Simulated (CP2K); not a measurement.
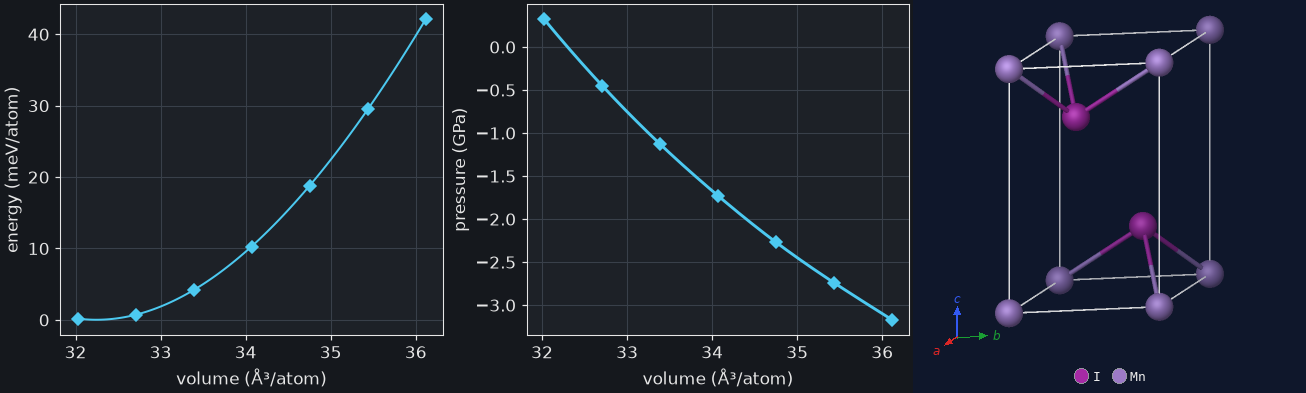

The plot gives the computed energy and pressure against volume for MnI₂, space group P-3m1 (No. 164). The conventional cell is drawn beside the plot.

Cell as given: a = 4.160 Å, b = 4.160 Å, c = 6.820 Å, α = 90.00°, β = 90.00°, γ = 120.00°; 3 atoms.

How it was computed, with CP2K 2026.2: DFT in Gaussian orbitals with a plane-wave density, collinear spins; energies at scaled volumes of the given cell, shape and fractions fixed, counted from the fit's minimum, third-order Birch-Murnaghan fit. Level: PBEsol, collinear spin.

| setting | value |
| --- | --- |
| k mesh | 7×7×4 |
| occupations | Fermi–Dirac |
| smearing width | 0.05 eV |
| potentials | GTH PBE with UZH TZVP basis (short range sets on d metals) |
| density cutoff | 6803 eV |
| program settings | ngrids 5, basis sets I TZVP-MOLOPT-PBE-GTH-q7, basis sets Mn TZVP-MOLOPT-SR-GTH-q15, cutoff ry 500 Ry, rel cutoff ry 60 Ry |

Q: How stiff is the solid, and where is its volume at rest?

A: A third-order Birch–Murnaghan fit gives V0 = 32.24 Å³/atom, B0 = 34.8 GPa and B′ = 3.8.

Q: Read off the course of the pressure.

A: It falls from 0.32 GPa at volume 32.03 Å³/atom to −3.17 GPa at 36.11 Å³/atom, and changes sign near 32.31 Å³/atom.

Note: shape and atomic fractions are frozen while scaling, which makes layered, chain and framework solids too stiff.

Timing: the PBEsol equation of state behind this (3 atoms in its input) took 5.2 min (wall time) on one thread of Arm Neoverse V1. The host was shared, so the time is rough.
